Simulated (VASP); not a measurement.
# Sb2Pt (Geversite) with r2SCAN + D3(BJ): from relaxation to properties

What structure does Sb2Pt (Geversite) take at this level, and what are its properties? The steps: full relaxation (r2SCAN + D3(BJ)), second relaxation, density, ELF and potential (r2SCAN + D3(BJ)), band structure (r2SCAN + D3(BJ)), total and projected DOS (r2SCAN + D3(BJ)), field gradients at the nuclei (r2SCAN + D3(BJ)) and bands along the symmetry lines (r2SCAN + D3(BJ)), changed input. The start is a cell from a database of measured crystal structures.

Method: r2SCAN with D3(BJ); plane waves and PAW (Pt, Sb), in VASP 6.6.1.

### Step 1. Starting point

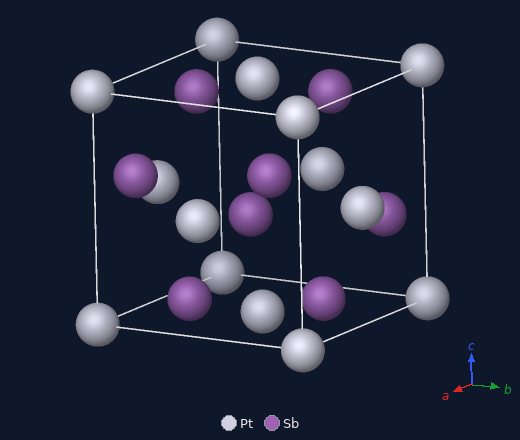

The cell as given, slightly off an axis (platinum light grey, antimony purple). Some periodic images of atoms are drawn too.

Structure file:

```
Pt Sb
1.0
     6.44230    0.00000    0.00000
     0.00000    6.44230    0.00000
     0.00000    0.00000    6.44230
Pt Sb
4 8
Direct
  0.00000 0.50000 0.50000
  0.50000 0.50000 0.00000
  0.50000 0.00000 0.50000
  0.00000 0.00000 0.00000
  0.37530 0.12470 0.87530
  0.12470 0.87530 0.37530
  0.87530 0.37530 0.12470
  0.62470 0.62470 0.62470
  0.62470 0.87530 0.12470
  0.87530 0.12470 0.62470
  0.12470 0.62470 0.87530
  0.37530 0.37530 0.37530
```

### Step 2. Full relaxation (r2SCAN + D3(BJ))

The start need not lie at this functional's minimum. ISIF = 3 frees volume, shape and positions, and EDIFFG sets the threshold on forces and stress at which the search stops. r2SCAN adds the kinetic-energy density, costs more than a GGA and is run with LASPH. A dispersion term adds the long-range attraction that semilocal functionals lack. D3 with Becke-Johnson damping keeps a finite attraction at short range.

INCAR

```
SYSTEM = Sb2Pt
PREC = Accurate
ENCUT = 400
EDIFF = 1E-06
NELM = 100
ISMEAR = 0
SIGMA = 0.05
LREAL = .FALSE.
ALGO = Normal
METAGGA = R2SCAN
IVDW = 12
VDW_S6 = 1
VDW_S8 = 0.78981345
VDW_A1 = 0.49484001
VDW_A2 = 5.73083694
LASPH = .TRUE.
NBANDS = 52
LORBIT = 11
LWAVE = .FALSE.
LCHARG = .FALSE.
KPAR = 4
IBRION = 2
NSW = 60
ISIF = 3
EDIFFG = -0.01
```

POSCAR

```
Sb2Pt
1.0
    6.4423000000      0.0000000000      0.0000000000
    0.0000000000      6.4423000000      0.0000000000
    0.0000000000      0.0000000000      6.4423000000
Pt Sb
4 8
Direct
    0.0000000000      0.5000000000      0.5000000000
    0.5000000000      0.5000000000      0.0000000000
    0.5000000000      0.0000000000      0.5000000000
    0.0000000000      0.0000000000      0.0000000000
    0.3753000000      0.1247000000      0.8753000000
    0.1247000000      0.8753000000      0.3753000000
    0.8753000000      0.3753000000      0.1247000000
    0.6247000000      0.6247000000      0.6247000000
    0.6247000000      0.8753000000      0.1247000000
    0.8753000000      0.1247000000      0.6247000000
    0.1247000000      0.6247000000      0.8753000000
    0.3753000000      0.3753000000      0.3753000000
```

KPOINTS

```
Automatic mesh
0
Gamma
4 4 4
0 0 0
```

PAW data sets: Pt and Sb (PBE family, release 64).

The run is started by

```sh
> mpirun -np 4 vasp_std
```

The program printed:

```text
[banner, memory and clock lines left out]
running    4 mpi-ranks, on    1 nodes
 distrk:  each k-point on    1 cores,    4 groups
 distr:  one band on    1 cores,    1 groups

 POSCAR found type information on POSCAR PtSb
 POSCAR found :  2 types and      12 ions
|                                                                             |
|               ----> ADVICE to this user running VASP <----                  |
|                                                                             |
|     You enforced a specific xc type in the INCAR file but a different       |
|     [... a line on the potential file left out ...]
|     I HOPE YOU KNOW WHAT YOU ARE DOING!                                     |
|                                                                             |

 LDA part: xc-table for (None), standard interpolation
 POSCAR, INCAR and KPOINTS ok, starting setup
 FFT: planning ... GRIDC
 FFT: planning ... GRID_SOFT
 FFT: planning ... GRID
 WAVECAR not read
 entering main loop
       N       E                     dE             d eps       ncg     rms          rms(c)
DAV:   1     0.846043026448E+02    0.84604E+02   -0.27653E+04  1144   0.110E+03
DAV:   2    -0.405338297301E+03   -0.48994E+03   -0.46351E+03  1336   0.232E+02
DAV:   3    -0.435133837117E+03   -0.29796E+02   -0.28930E+02  1348   0.612E+01
DAV:   4    -0.435758720247E+03   -0.62488E+00   -0.61892E+00  1372   0.917E+00
DAV:   5    -0.435771857428E+03   -0.13137E-01   -0.13119E-01  1300   0.142E+00    0.173E+01
DAV:   6    -0.418523595618E+03    0.17248E+02   -0.14785E+01  1200   0.217E+01    0.836E+00
DAV:   7    -0.417988866754E+03    0.53473E+00   -0.22362E+00  1208   0.905E+00    0.581E+00
DAV:   8    -0.418061961594E+03   -0.73095E-01   -0.33801E-01  1240   0.215E+00    0.188E+00
DAV:   9    -0.418028714296E+03    0.33247E-01   -0.13086E-01  1236   0.215E+00    0.295E-01
DAV:  10    -0.418032525075E+03   -0.38108E-02   -0.13716E-02  1248   0.446E-01    0.226E-01
DAV:  11    -0.418032658017E+03   -0.13294E-03   -0.24199E-04  1312   0.654E-02    0.154E-01
DAV:  12    -0.418032511578E+03    0.14644E-03   -0.36984E-04  1232   0.105E-01    0.111E-02
DAV:  13    -0.418032511708E+03   -0.12987E-06   -0.25129E-05  1256   0.193E-02    0.102E-02
DAV:  14    -0.418032511745E+03   -0.37599E-07   -0.17692E-06   684   0.684E-03
   1 F= -.42141084E+03 E0= -.42140921E+03  d E =-.421411E+03
 curvature:   0.00 expect dE= 0.000E+00 dE for cont linesearch  0.000E+00
 trial: gam= 0.00000 g(F)=  0.104E-03 g(S)=  0.649E-01 ort = 0.000E+00 (trialstep = 0.100E+01)
 search vector abs. value=  0.650E-01
 bond charge predicted
       N       E                     dE             d eps       ncg     rms          rms(c)
DAV:   1    -0.418594990398E+03   -0.56248E+00   -0.73174E+00  1148   0.143E+01    0.481E+00
DAV:   2    -0.418178780050E+03    0.41621E+00   -0.22775E+00  1184   0.926E+00    0.233E+00
DAV:   3    -0.418119804704E+03    0.58975E-01   -0.21921E-01  1188   0.263E+00    0.947E-01
DAV:   4    -0.418113589431E+03    0.62153E-02   -0.23575E-02  1212   0.443E-01    0.387E-01
DAV:   5    -0.418111987593E+03    0.16018E-02   -0.60313E-03  1288   0.373E-01    0.201E-01
DAV:   6    -0.418112014696E+03   -0.27103E-04   -0.17298E-03  1248   0.225E-01    0.671E-02
DAV:   7    -0.418111904577E+03    0.11012E-03   -0.32206E-04  1220   0.110E-01    0.227E-02
DAV:   8    -0.418111912982E+03   -0.84047E-05   -0.26293E-05  1220   0.182E-02    0.568E-03
DAV:   9    -0.418111913317E+03   -0.33552E-06   -0.85771E-07   672   0.418E-03
   2 F= -.42139541E+03 E0= -.42139271E+03  d E =0.154303E-01
 trial-energy change:    0.015430  1 .order    0.013856   -0.065010    0.092722
 step:   0.3978(harm=  0.4122)  dis= 0.00018  next Energy=  -421.423669 (dE=-0.128E-01)
 bond charge predicted
       N       E                     dE             d eps       ncg     rms          rms(c)
DAV:   1    -0.418258311501E+03   -0.14640E+00   -0.26504E+00  1148   0.861E+00    0.277E+00
DAV:   2    -0.418109473099E+03    0.14884E+00   -0.83950E-01  1180   0.556E+00    0.129E+00
DAV:   3    -0.418086081066E+03    0.23392E-01   -0.82045E-02  1176   0.169E+00    0.423E-01
DAV:   4    -0.418083761578E+03    0.23195E-02   -0.11468E-02  1208   0.309E-01    0.142E-01
DAV:   5    -0.418083340078E+03    0.42150E-03   -0.18002E-03  1280   0.227E-01    0.987E-02
DAV:   6    -0.418083406007E+03   -0.65929E-04   -0.29157E-04  1248   0.807E-02    0.273E-02
DAV:   7    -0.418083388335E+03    0.17672E-04   -0.49633E-05  1232   0.398E-02    0.855E-03
DAV:   8    -0.418083388491E+03   -0.15637E-06   -0.50093E-06  1152   0.104E-02
   3 F= -.42142355E+03 E0= -.42142122E+03  d E =-.127105E-01
 curvature:  -0.21 expect dE=-0.623E-06 dE for cont linesearch -0.640E-07
 trial: gam= 0.00223 g(F)=  0.278E-05 g(S)=  0.242E-06 ort =-0.142E-03 (trialstep = 0.880E+00)
 search vector abs. value=  0.272E-05
 reached required accuracy - stopping structural energy minimisation
```

The job ended after 2.7 min (4 MPI ranks of Intel Xeon 6975P-C (Granite Rapids), shared host; peak memory 1.3 GiB; 11 min of CPU time).

The logs omit lines about the potential files and the build; timing stands in the text.

Parts of OUTCAR (step 2):

```text
ion  position               nearest neighbor table
   1  0.000  0.500  0.500-   6 2.67   7 2.67   8 2.67  10 2.67  11 2.67  12 2.67
   2  0.500  0.500  0.000-   5 2.67   7 2.67   8 2.67   9 2.67  11 2.67  12 2.67
   3  0.500  0.000  0.500-   5 2.67   6 2.67   8 2.67   9 2.67  10 2.67  12 2.67
   4  0.000  0.000  0.000-   5 2.67   6 2.67   7 2.67   9 2.67  10 2.67  11 2.67
   5  0.375  0.125  0.875-   2 2.67   3 2.67   4 2.67   9 2.78  10 3.60  11 3.60  12 3.60  12 3.60
                            11 3.60  10 3.60
   6  0.125  0.875  0.375-   1 2.67   3 2.67   4 2.67  10 2.78   9 3.60  11 3.60  12 3.60  11 3.60
                            12 3.60   9 3.60
   7  0.875  0.375  0.125-   1 2.67   2 2.67   4 2.67  11 2.78  10 3.60   9 3.60  12 3.60  10 3.60
                             9 3.60  12 3.60
   8  0.625  0.625  0.625-   1 2.67   2 2.67   3 2.67  12 2.78  10 3.60  11 3.60   9 3.60   9 3.60
                            10 3.60  11 3.60
   9  0.625  0.875  0.125-   2 2.67   3 2.67   4 2.67   5 2.78   6 3.60   7 3.60   8 3.60   8 3.60
                             7 3.60   6 3.60
  10  0.875  0.125  0.625-   1 2.67   3 2.67   4 2.67   6 2.78   5 3.60   7 3.60   8 3.60   7 3.60
                             8 3.60   5 3.60
  11  0.125  0.625  0.875-   1 2.67   2 2.67   4 2.67   7 2.78   6 3.60   5 3.60   8 3.60   6 3.60
                             5 3.60   8 3.60
  12  0.375  0.375  0.375-   1 2.67   2 2.67   3 2.67   8 2.78   6 3.60   7 3.60   5 3.60   5 3.60
                             6 3.60   7 3.60

  LATTYP: Found a simple cubic cell.
 ALAT       =     6.4423000000

 Subroutine GETGRP returns: Found 24 space group operations
 (whereof  6 operations were pure point group operations)

The static configuration has the point symmetry S_6 .
 The point group associated with its full space group is T_h .

 Found     11 irreducible k-points:

   k-points           NKPTS =     11   k-points in BZ     NKDIM =     11   number of bands    NBANDS=     52

   dimension x,y,z NGX =    42 NGY =   42 NGZ =   42
   dimension x,y,z NGXF=    84 NGYF=   84 NGZF=   84

   ENCUT  =  400.0 eV  29.40 Ry    5.42 a.u.  10.51 10.51 10.51*2*pi/ulx,y,z

   NELECT =      80.0000    total number of electrons

 k-points in reciprocal lattice and weights: Automatic mesh
   0.00000000  0.00000000  0.00000000       0.016
   0.25000000  0.00000000  0.00000000       0.094
   0.50000000  0.00000000  0.00000000       0.047
   0.25000000  0.25000000  0.00000000       0.188
   0.50000000  0.25000000  0.00000000       0.094
  -0.25000000  0.50000000  0.00000000       0.094
   0.50000000  0.50000000  0.00000000       0.047
   0.25000000  0.25000000  0.25000000       0.125
   0.50000000  0.25000000  0.25000000       0.188
   0.50000000  0.50000000  0.25000000       0.094
   0.50000000  0.50000000  0.50000000       0.016

 Edisp (eV)   -3.28349

 average (electrostatic) potential at core
       1 -70.9383       2 -70.9383       3 -70.9383       4 -70.9383       5 -88.8303
       6 -88.8303       7 -88.8303       8 -88.8303       9 -88.8303      10 -88.8303
      11 -88.8303      12 -88.8303

 E-fermi :   9.1197

 k-point     1 :       0.0000    0.0000    0.0000
  band No.  band energies     occupation
    ...
     39       8.5201      2.00000
     40       8.5201      2.00000
     41       9.1423      0.52295
     42       9.1423      0.52295
     43       9.1423      0.52295
     44      10.1851      0.00000
     45      12.5578      0.00000
     46      12.5578      0.00000
     47      12.5578      0.00000
     48      13.7619      0.00000
    ...

 k-point     2 :       0.2500    0.0000    0.0000
  band No.  band energies     occupation
    ...
     36       7.0551      2.00000
     37       7.4204      2.00000
     38       8.0821      2.00000
     39       8.1917      2.00000
     40       9.0994      1.43439
     41       9.4086      0.00000
     42       9.4449      0.00000
     43       9.5418      0.00000
     44      10.5018      0.00000
     45      11.9110      0.00000
    ...

 k-point     3 :       0.5000    0.0000    0.0000
  band No.  band energies     occupation
    ...
     36       7.1367      2.00000
     37       7.5489      2.00000
     38       7.5489      2.00000
     39       8.3427      2.00000
     40       8.3427      2.00000
     41       9.9646      0.00000
     42       9.9646      0.00000
     43      10.7431      0.00000
     44      10.7431      0.00000
     45      11.5065      0.00000
    ...

 Edisp (eV)   -3.34016

  Total      -0.00447    -0.00447    -0.00447    -0.00000    -0.00000    -0.00000
  in kB      -0.02652    -0.02652    -0.02652    -0.00000    -0.00000    -0.00000
  external pressure =       -0.03 kB  Pullay stress =        0.00 kB

  energy-cutoff  :      400.00
  volume of cell :      270.36
      direct lattice vectors                 reciprocal lattice vectors
     6.466201498 -0.000000000  0.000000000     0.154650300  0.000000000 -0.000000000
    -0.000000000  6.466201498 -0.000000000     0.000000000  0.154650300  0.000000000
     0.000000000 -0.000000000  6.466201498    -0.000000000  0.000000000  0.154650300

 POSITION                                       TOTAL-FORCE (eV/Angst)
 -----------------------------------------------------------------------------------
      6.46620      3.23310      3.23310        -0.000000      0.000000      0.000000
      3.23310      3.23310      0.00000         0.000000     -0.000000      0.000000
      3.23310     -0.00000      3.23310         0.000000      0.000000      0.000000
      6.46620     -0.00000      0.00000         0.000000      0.000000      0.000000
      2.42658      0.80652      5.65968         0.001551     -0.001551      0.001551
      0.80652      5.65968      2.42658        -0.001551      0.001551      0.001551
      5.65968      2.42658      0.80652         0.001551      0.001551     -0.001551
      4.03962      4.03962      4.03962        -0.001551     -0.001551     -0.001551
      4.03962      5.65968      0.80652        -0.001551      0.001551     -0.001551
      5.65968      0.80652      4.03962         0.001551     -0.001551     -0.001551
      0.80652      4.03962      5.65968        -0.001551     -0.001551      0.001551
      2.42658      2.42658      2.42658         0.001551      0.001551      0.001551
 -----------------------------------------------------------------------------------
    total drift:                                0.000000     -0.000000     -0.000000

  FREE ENERGIE OF THE ION-ELECTRON SYSTEM (eV)
  ---------------------------------------------------
  free  energy   TOTEN  =      -421.4235473448 eV

  energy  without entropy=     -421.4188910496  energy(sigma->0) =     -421.42121920

 reached required accuracy - stopping structural energy minimisation

 total charge
# of ion       s       p       d       tot
------------------------------------------
    1        0.692   0.707   8.054   9.453
    2        0.692   0.707   8.054   9.453
    3        0.692   0.707   8.054   9.453
    4        0.692   0.707   8.054   9.453
    5        1.127   1.227   0.064   2.419
    6        1.127   1.227   0.064   2.419
    7        1.127   1.227   0.064   2.419
    8        1.127   1.227   0.064   2.419
    9        1.127   1.227   0.064   2.419
   10        1.127   1.227   0.064   2.419
   11        1.127   1.227   0.064   2.419
   12        1.127   1.227   0.064   2.419
--------------------------------------------------
tot         11.787  12.645  32.733  57.165

[... 3 further parts left out ...]
```

CONTCAR:

```
Sb2Pt
   1.00000000000000
     6.4662014977013120   -0.0000000000000000    0.0000000000000000
    -0.0000000000000000    6.4662014977013120   -0.0000000000000000
     0.0000000000000000   -0.0000000000000000    6.4662014977013120
  Pt              Sb
     4     8
Direct
     1.0000000000000000    0.5000000000000000    0.5000000000000000
     0.5000000000000000    0.5000000000000000    0.0000000000000000
     0.5000000000000000    0.0000000000000000    0.5000000000000000
     1.0000000000000000    0.0000000000000000    0.0000000000000000
     0.3752714340094015    0.1247285659905985    0.8752714340094015
     0.1247285659905985    0.8752714340094015    0.3752714340094015
     0.8752714340094015    0.3752714340094015    0.1247285659905985
     0.6247285659905985    0.6247285659905985    0.6247285659905985
     0.6247285659905985    0.8752714340094015    0.1247285659905985
     0.8752714340094015    0.1247285659905985    0.6247285659905985
     0.1247285659905985    0.6247285659905985    0.8752714340094015
     0.3752714340094015    0.3752714340094015    0.3752714340094015
```

The gap is read on the k-mesh alone, so it is an upper bound where the band edges lie off the mesh. The gap is under twice the smearing width, so the edge states are partly filled and the run can't tell a small gap from a semimetal. The PAW data sets were made with PBE, which is usual practice but a small mismatch for other functionals. The run keeps the 24 symmetry operations of its start, so it cannot find a distortion of lower symmetry.

Relaxation path:

```tsv
step	energy less that of the first step (eV)	largest force (eV/Å)	pressure (GPa)	volume (Å³)
1	0.0000	0.0164	1.39	267.38
2	0.0154	0.0248	-1.93	274.93
3	-0.0127	0.0027	0.00	270.36
```

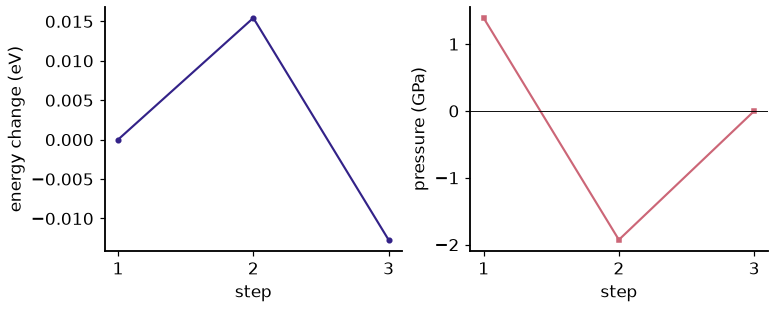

Energy and pressure along the relaxation.

```tsv
conventional cell, symmetrised	before	after	change
a (Å)	6.442	6.466	+0.4 %
b (Å)	6.442	6.466	+0.4 %
c (Å)	6.442	6.466	+0.4 %
volume (Å³/atom)	22.28	22.53	+1.1 %
```

The relaxed structure:

```cif
data_structure
_symmetry_space_group_name_H-M 'P 1'
_symmetry_Int_Tables_number 1
_cell_length_a 6.4662
_cell_length_b 6.4662
_cell_length_c 6.4662
_cell_angle_alpha 90.000
_cell_angle_beta 90.000
_cell_angle_gamma 90.000
_cell_volume 270.36
loop_
_atom_site_label
_atom_site_type_symbol
_atom_site_fract_x
_atom_site_fract_y
_atom_site_fract_z
_atom_site_occupancy
Pt1 Pt 0.00000 0.50000 0.50000 1
Pt2 Pt 0.50000 0.50000 0.00000 1
Pt3 Pt 0.50000 0.00000 0.50000 1
Pt4 Pt 0.00000 0.00000 0.00000 1
Sb5 Sb 0.37527 0.12473 0.87527 1
Sb6 Sb 0.12473 0.87527 0.37527 1
Sb7 Sb 0.87527 0.37527 0.12473 1
Sb8 Sb 0.62473 0.62473 0.62473 1
Sb9 Sb 0.62473 0.87527 0.12473 1
Sb10 Sb 0.87527 0.12473 0.62473 1
Sb11 Sb 0.12473 0.62473 0.87527 1
Sb12 Sb 0.37527 0.37527 0.37527 1
```

Numbers from this step:

* electrons: 80
* bands: 52
* irreducible k-points: 11
* symmetry operations: 24
* free energy (TOTEN): -421.4235 eV
* energy at zero smearing: -421.4212 eV
* Fermi energy: 9.120 eV
* pressure: -0.002652 GPa
* metallic: no
* valence top at k: 0.25, 0, 0
* conduction bottom at k: 0, 0, 0
* least direct gap at k: 0.25, 0, 0
* SCF cycles over all ionic steps: 31
* gap on the k-mesh: 0.04290 eV
* least direct gap on the k-mesh: 0.3092 eV

It ends with a largest force of 0.003 eV/Å and a pressure of 0.00 GPa. The volume lies +1.1 % from that of the database's start.

(Continued in part 2 of 4.)

[Lines on the potential files, build, host, timing and source positions are cut from VASP's logs without a mark.]

[Logs are printed without paths, hosts, clocks, repeated set-up lines and the standing remarks that a program may print on its own settings, such as how far it seeks lower states.]

[Hosts, paths, dates, database ids (printed as entryN), source tags and the programs' standing remarks are cut or masked in the printed files.]

[A measured line is paired with the nearest computed mode of its activity, which favours agreement.]

[In band tables of VASP the shares of atoms and orbitals are scaled to a sum of 1 inside the atoms' spheres.]
